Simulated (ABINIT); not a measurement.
# CaH2O2 (C2): changed settings of a GW run in ABINIT, part 2 of 2

A base run on CaH2O2 (C2), then changed inputs.

ABINIT 10.8.3; PBEsol and many-body steps on it, plane waves. Known limits of the many-body steps: not at the basis limit; coarse k mesh.

So far. Step 3 (Base): The gap on the mesh goes from 4.07 eV to 6.62 eV, a correction of +2.55 eV. Step 4 (Broadening of the poles): Against G0W0 in ABINIT (4×4×2 mesh, 30 bands, screening to 87.1 eV, Godby-Needs plasmon pole), the gap moves by +0.000 eV.

## 6. Scissors in G

Level of this step: G0W0 on PBEsol, plane waves, norm-conserving pseudopotentials (ABINIT).

The input, run.abi:

```
acell 3*1.0 Angstrom
rprim 
  3.158491000000 -1.795717000000 -0.000000000000
  3.158491000000 1.795717000000 -0.000000000000
  -0.632559000000 -0.000000000000 4.971124000000
ntypat 3
znucl 20 1 8
natom 5
typat 1 2 2 3 3
xred 
  0.945035000000 0.054965000000 0.000000000000
  0.146910000000 0.430865000000 0.583473000000
  0.569135000000 0.853090000000 0.416527000000
  0.254064000000 0.361237000000 0.769702000000
  0.638763000000 0.745936000000 0.230298000000
pp_dirpath "pseudos"
pseudos "Ca.upf, H.upf, O.upf"
ecut 36
ngkpt 4 4 2
nshiftk 1
shiftk 0 0 0
kptopt 1
chksymbreak 0
istwfk *1
occopt 1
irdwfk 1
optdriver 4
nband 30
gwcalctyp 0
ecutsigx 36
symsigma 1
nkptgw 2
kptgw 
  0.0000000000 0.0000000000 0.5000000000
  0.0000000000 0.0000000000 0.0000000000
bdgw 
  11 14
  11 14
ecuteps 3.2
irdscr 1
ppmodel 1
mbpt_sciss 0.5 eV
indata_prefix "in"
outdata_prefix "out"
tmpdata_prefix "tmp"
```

Launch:

```
OMP_NUM_THREADS=1 mpirun -n 4 abinit run.abi > log
```

What it wrote:

```text
.Version 10.8.3 of ABINIT. v10.8.2 released Aug 2026.

 Symmetries : space group C2 (#  5); Bravais mC (1-face-center monocl.)
[... echo of the input left out ...]
== DATASET  1 ==================================================================
-   mpi_nproc: 4, omp_nthreads: 1 (-1 if OMP is not activated)

--- !DatasetInfo
iteration_state: {dtset: 1, }
dimensions: {natom: 5, nkpt: 14, mband: 30, nsppol: 1, nspinor: 1, nspden: 1, mpw: 3966, }
cutoff_energies: {ecut:  36.0, pawecutdg:  -1.0, }
electrons: {nelect:   2.40000000E+01, charge:   0.00000000E+00, occopt:   1.00000000E+00, tsmear:   1.00000000E-02, }

 SIGMA: Calculation of the GW corrections

 Based on a program developped by R.W. Godby, V. Olevano, G. Onida, and L. Reining.
 Incorporated in ABINIT by V. Olevano, G.-M. Rignanese, and M. Torrent.
.Using double precision arithmetic ; gwpc =  8

[... cell and pseudopotentials left out ...]
--------------------------------------------------------------------------------

 ==== K-mesh for the wavefunctions ====
 Number of points in the irreducible wedge :    14
[... list of points left out ...]
 Together with  2 symmetry operations and time-reversal symmetry
 yields    32 points in the full Brillouin Zone.

 ==== Q-mesh for screening function ====
 Number of points in the irreducible wedge :    14
[... list of points left out ...]
 Together with  2 symmetry operations and time-reversal symmetry
 yields    32 points in the full Brillouin Zone.

 vcoul_init : cutoff-mode = AUXILIARY_FUNCTION
 q-points for optical limit:   1
     1)      0.000010    0.000020    0.000030
 setmesh: FFT mesh size selected  =    40x   40x   54
          total number of points  =        86400

 Number of electrons calculated from density =   24.0000; Expected =   24.0000
[...]
max omega for Sigma on real axis  [eV]           0.00
 zcut for avoiding poles [eV]                     0.10
 scissor energy [eV]                              0.50

 EPSILON^-1 parameters (SCR file):
 dimension of the eps^-1 matrix on file            103
 dimension of the eps^-1 matrix used               103
 number of plane-waves for wavefunctions          3933
 number of bands                                    30
 number of q-points in IBZ                          14
 number of frequencies                               2
 number of real frequencies                          1
 number of imag frequencies                          1

 matrix elements of self-energy operator (all in [eV])

 Perturbative Calculation

--- !SelfEnergy_ee
iteration_state: {dtset: 1, }
kpoint     : [   0.000,    0.000,    0.500, ]
spin       : 1
KS_gap     :    5.606
QP_gap     :    8.447
Delta_QP_KS:    2.841
data: !SigmaeeData |
     Band     E0 <VxcDFT>   SigX SigC(E0)      Z dSigC/dE  Sig(E)    E-E0       E
       11   0.362 -18.684 -24.608   4.657   0.795  -0.257 -19.692  -1.008  -0.646
       12   0.700 -19.190 -25.166   4.749   0.796  -0.257 -20.166  -0.976  -0.276
       13   6.307 -10.698  -6.128  -2.478   0.857  -0.167  -8.833   1.865   8.172
[...]
--- !SelfEnergy_ee
iteration_state: {dtset: 1, }
kpoint     : [   0.000,    0.000,    0.000, ]
spin       : 1
KS_gap     :    4.124
QP_gap     :    6.672
Delta_QP_KS:    2.547
data: !SigmaeeData |
     Band     E0 <VxcDFT>   SigX SigC(E0)      Z dSigC/dE  Sig(E)    E-E0       E
[...]
13   4.774  -9.709  -5.399  -2.516   0.867  -0.154  -8.087   1.622   6.396
       14   8.269 -14.143  -7.115  -3.011   0.847  -0.180 -10.663   3.480  11.750

== END DATASET(S) ==============================================================
================================================================================

 -outvars: echo values of variables after computation  --------
           etotal      0.0000000000E+00
            nband          30
             nkpt          14
          spgroup           5
 [... the other variables as echoed above ...]

 Calculation completed.
```

It took 3.7 s on 4 MPI ranks of Arm Neoverse V1, shared host; peak memory 0.56 GiB; 15 s of CPU time.

Numbers from this step:

| Quantity | Value |
| --- | --- |
| G0W0 gap on the points computed | 6.672 eV |
| starting gap on the mesh | 4.073 eV |
| k of the valence top | 0, 0, 0.5 |
| k of the conduction bottom | 0, 0, 0 |
| Z at the valence top | 0.796 |
| Z at the conduction bottom | 0.867 |
| least direct G0W0 gap on the computed points | 6.672 eV |

## 7. Smaller part of the screening matrix

run.abi, as its differences from that of step 6:

```diff
@@ -38,6 +38,5 @@
   11 14
-ecuteps 3.2
+ecuteps 0.8
 irdscr 1
 ppmodel 1
-mbpt_sciss 0.5 eV
 indata_prefix "in"
```

What it wrote:

```text
.Version 10.8.3 of ABINIT. v10.8.2 released Aug 2026.

 Symmetries : space group C2 (#  5); Bravais mC (1-face-center monocl.)
[... echo of the input left out ...]
== DATASET  1 ==================================================================
-   mpi_nproc: 4, omp_nthreads: 1 (-1 if OMP is not activated)

--- !DatasetInfo
iteration_state: {dtset: 1, }
dimensions: {natom: 5, nkpt: 14, mband: 30, nsppol: 1, nspinor: 1, nspden: 1, mpw: 3966, }
cutoff_energies: {ecut:  36.0, pawecutdg:  -1.0, }
electrons: {nelect:   2.40000000E+01, charge:   0.00000000E+00, occopt:   1.00000000E+00, tsmear:   1.00000000E-02, }

 SIGMA: Calculation of the GW corrections

 Based on a program developped by R.W. Godby, V. Olevano, G. Onida, and L. Reining.
 Incorporated in ABINIT by V. Olevano, G.-M. Rignanese, and M. Torrent.
.Using double precision arithmetic ; gwpc =  8

[... cell and pseudopotentials left out ...]
--------------------------------------------------------------------------------

 ==== K-mesh for the wavefunctions ====
 Number of points in the irreducible wedge :    14
[... list of points left out ...]
 Together with  2 symmetry operations and time-reversal symmetry
 yields    32 points in the full Brillouin Zone.

 ==== Q-mesh for screening function ====
 Number of points in the irreducible wedge :    14
[... list of points left out ...]
 Together with  2 symmetry operations and time-reversal symmetry
 yields    32 points in the full Brillouin Zone.

 vcoul_init : cutoff-mode = AUXILIARY_FUNCTION
 q-points for optical limit:   1
     1)      0.000010    0.000020    0.000030
 setmesh: FFT mesh size selected  =    40x   40x   54
          total number of points  =        86400

 Number of electrons calculated from density =   24.0000; Expected =   24.0000
[...]
number of omega for Sigma on real axis              0
 max omega for Sigma on real axis  [eV]           0.00
 zcut for avoiding poles [eV]                     0.10

 EPSILON^-1 parameters (SCR file):
 dimension of the eps^-1 matrix on file            103
 dimension of the eps^-1 matrix used                15
 number of plane-waves for wavefunctions          3933
 number of bands                                    30
 number of q-points in IBZ                          14
 number of frequencies                               2
 number of real frequencies                          1
 number of imag frequencies                          1

 matrix elements of self-energy operator (all in [eV])

 Perturbative Calculation

--- !SelfEnergy_ee
iteration_state: {dtset: 1, }
kpoint     : [   0.000,    0.000,    0.500, ]
spin       : 1
KS_gap     :    5.606
QP_gap     :    9.680
Delta_QP_KS:    4.074
data: !SigmaeeData |
     Band     E0 <VxcDFT>   SigX SigC(E0)      Z dSigC/dE  Sig(E)    E-E0       E
       11   0.362 -18.684 -24.608   3.184   0.855  -0.169 -21.028  -2.344  -1.982
       12   0.700 -19.190 -25.166   3.171   0.857  -0.166 -21.595  -2.404  -1.704
       13   6.307 -10.698  -6.128  -2.657   0.872  -0.146  -9.029   1.669   7.976
[...]
--- !SelfEnergy_ee
iteration_state: {dtset: 1, }
kpoint     : [   0.000,    0.000,    0.000, ]
spin       : 1
KS_gap     :    4.124
QP_gap     :    7.886
Delta_QP_KS:    3.761
data: !SigmaeeData |
     Band     E0 <VxcDFT>   SigX SigC(E0)      Z dSigC/dE  Sig(E)    E-E0       E
[...]
13   4.774  -9.709  -5.399  -2.646   0.877  -0.140  -8.249   1.461   6.234
       14   8.269 -14.143  -7.115  -3.073   0.861  -0.161 -10.737   3.406  11.675

== END DATASET(S) ==============================================================
================================================================================

 -outvars: echo values of variables after computation  --------
           etotal      0.0000000000E+00
            nband          30
             nkpt          14
          spgroup           5
 [... the other variables as echoed above ...]

 Calculation completed.
```

Elapsed: 3.3 s, on 4 MPI ranks; peak memory 0.52 GiB.

This step gave:

- G0W0 gap on the points computed: 7.885 eV
- starting gap on the mesh: 4.073 eV
- k of the valence top: 0, 0, 0
- k of the conduction bottom: 0, 0, 0
- Z at the valence top: 0.858
- Z at the conduction bottom: 0.877
- least direct G0W0 gap on the computed points: 7.885 eV

## 8. Screening cutoff above the file's

run.abi, as its differences from that of step 7:

```diff
@@ -38,3 +38,3 @@
   11 14
-ecuteps 0.8
+ecuteps 12.8
 irdscr 1
```

What it wrote:

```text
.Version 10.8.3 of ABINIT. v10.8.2 released Aug 2026.

 Symmetries : space group C2 (#  5); Bravais mC (1-face-center monocl.)
[... echo of the input left out ...]
== DATASET  1 ==================================================================
-   mpi_nproc: 4, omp_nthreads: 1 (-1 if OMP is not activated)

--- !DatasetInfo
iteration_state: {dtset: 1, }
dimensions: {natom: 5, nkpt: 14, mband: 30, nsppol: 1, nspinor: 1, nspden: 1, mpw: 3966, }
cutoff_energies: {ecut:  36.0, pawecutdg:  -1.0, }
electrons: {nelect:   2.40000000E+01, charge:   0.00000000E+00, occopt:   1.00000000E+00, tsmear:   1.00000000E-02, }

 SIGMA: Calculation of the GW corrections

 Based on a program developped by R.W. Godby, V. Olevano, G. Onida, and L. Reining.
 Incorporated in ABINIT by V. Olevano, G.-M. Rignanese, and M. Torrent.
.Using double precision arithmetic ; gwpc =  8

[... cell and pseudopotentials left out ...]
--------------------------------------------------------------------------------

 ==== K-mesh for the wavefunctions ====
 Number of points in the irreducible wedge :    14
[... list of points left out ...]
 Together with  2 symmetry operations and time-reversal symmetry
 yields    32 points in the full Brillouin Zone.

 ==== Q-mesh for screening function ====
 Number of points in the irreducible wedge :    14
[... list of points left out ...]
 Together with  2 symmetry operations and time-reversal symmetry
 yields    32 points in the full Brillouin Zone.

 vcoul_init : cutoff-mode = AUXILIARY_FUNCTION
 q-points for optical limit:   1
     1)      0.000010    0.000020    0.000030
 setmesh: FFT mesh size selected  =    40x   40x   54
          total number of points  =        86400

 Number of electrons calculated from density =   24.0000; Expected =   24.0000
[...]
number of omega for Sigma on real axis              0
 max omega for Sigma on real axis  [eV]           0.00
 zcut for avoiding poles [eV]                     0.10

 EPSILON^-1 parameters (SCR file):
 dimension of the eps^-1 matrix on file            103
 dimension of the eps^-1 matrix used               103
 number of plane-waves for wavefunctions          3933
 number of bands                                    30
 number of q-points in IBZ                          14
 number of frequencies                               2
 number of real frequencies                          1
 number of imag frequencies                          1

 matrix elements of self-energy operator (all in [eV])

 Perturbative Calculation

--- !SelfEnergy_ee
iteration_state: {dtset: 1, }
kpoint     : [   0.000,    0.000,    0.500, ]
spin       : 1
KS_gap     :    5.606
QP_gap     :    8.391
Delta_QP_KS:    2.785
data: !SigmaeeData |
     Band     E0 <VxcDFT>   SigX SigC(E0)      Z dSigC/dE  Sig(E)    E-E0       E
       11   0.362 -18.684 -24.608   4.647   0.795  -0.258 -19.700  -1.016  -0.653
       12   0.700 -19.190 -25.166   4.739   0.795  -0.258 -20.174  -0.983  -0.283
       13   6.307 -10.698  -6.128  -2.468   0.857  -0.167  -8.897   1.802   8.108
[...]
--- !SelfEnergy_ee
iteration_state: {dtset: 1, }
kpoint     : [   0.000,    0.000,    0.000, ]
spin       : 1
KS_gap     :    4.124
QP_gap     :    6.620
Delta_QP_KS:    2.496
data: !SigmaeeData |
     Band     E0 <VxcDFT>   SigX SigC(E0)      Z dSigC/dE  Sig(E)    E-E0       E
[...]
13   4.774  -9.709  -5.399  -2.507   0.866  -0.155  -8.147   1.563   6.336
       14   8.269 -14.143  -7.115  -3.005   0.847  -0.180 -10.735   3.409  11.678

== END DATASET(S) ==============================================================
================================================================================

 -outvars: echo values of variables after computation  --------
           etotal      0.0000000000E+00
            nband          30
             nkpt          14
          spgroup           5
 [... the other variables as echoed above ...]

 Calculation completed.
```

It took 3.8 s on 4 MPI ranks; peak memory 0.56 GiB.

The run ended normally, though the input holds a fault or crude settings.

The fault put into this input: screening cutoff above the file's. It printed a gap of 6.62 eV, the value of the sound run: the program fell back on what its files hold, so an unchanged gap is no proof of convergence.

## 9. The runs together

Times are wall times on 4 MPI ranks of Arm Neoverse V1, shared host, good to a factor of about two. A run's time includes the screening step that it read.

```
                                 run   mesh  bands  screening cutoff (eV)  DFT gap (eV)  gap on the mesh (eV)  direct (eV)  ε∞ used  time
                                base  4×4×2     30                   87.1         4.073                 6.619        6.620     2.52  15 s
             broadening of the poles  4×4×2     30                   87.1         4.073                 6.619        6.620     2.52  15 s
                     exchange cutoff  4×4×2     30                   87.1         4.073                 6.622        6.622     2.52  16 s
                       scissors in G  4×4×2     30                   87.1         4.073                 6.672        6.672     2.52  15 s
smaller part of the screening matrix  4×4×2     30                   21.8         4.073                 7.885        7.885     2.52  14 s
```

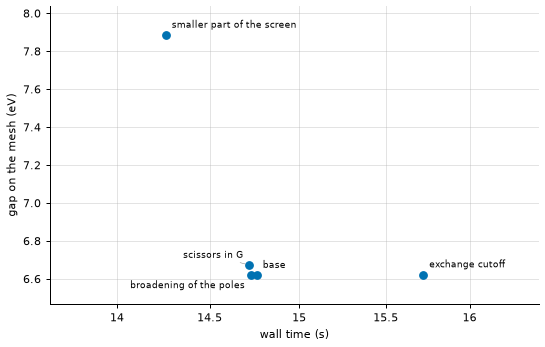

Result against wall time.

## 10. Results

```json
{"base": "6.619 eV", "broadening of the poles": "6.619 eV", "exchange cutoff": "6.622 eV", "scissors in G": "6.672 eV", "smaller part of the screening matrix": "7.885 eV", "known limits": "not at the basis limit; coarse k mesh"}
```

**Reading.** Broadening of the poles: no change against base (keys changed: zcut). Exchange cutoff: +0.003 eV against base (keys changed: ecutsigx). Scissors in G: +0.053 eV against base (keys changed: mbpt_sciss). Smaller part of the screening matrix: +1.266 eV against base (keys changed: ecuteps). Bands and cutoff are finite, so the gap is not at the basis limit. The miss can reach some tenths of an eV and take either sign; the mesh is an error of its own. In the G0W0 runs levels were corrected at 2 k points alone, so a gap called «on the mesh» is the least over those, and an edge elsewhere would be missed. The 4×4×2 mesh is coarse for this cell, which bears on the long-range parts of exchange and screening.

[Paths, hosts, dates, memory and timing lines, banners, echoed tables and standing remarks are left out of the program output.]

[Logs are printed without paths, hosts, clocks, repeated set-up lines and the standing remarks that a program may print on its own settings, such as how far it seeks lower states.]

[Runs of the session that timed out or met a known fault of the program may be left out.]

[Hosts, paths, dates, database ids (printed as entryN), source tags and the programs' standing remarks are cut or masked in the printed files.]

[G0W0 gaps are taken among the corrected bands and points alone; a level outside them can change the order at an edge.]

[Where the unnamed code stands beside ABINIT at settings called matched, ABINIT's density can come from a denser mesh and the files from another edition; pairs whose starting gaps differed by over 0.03 eV were left out, so agreement reads better than it is.]
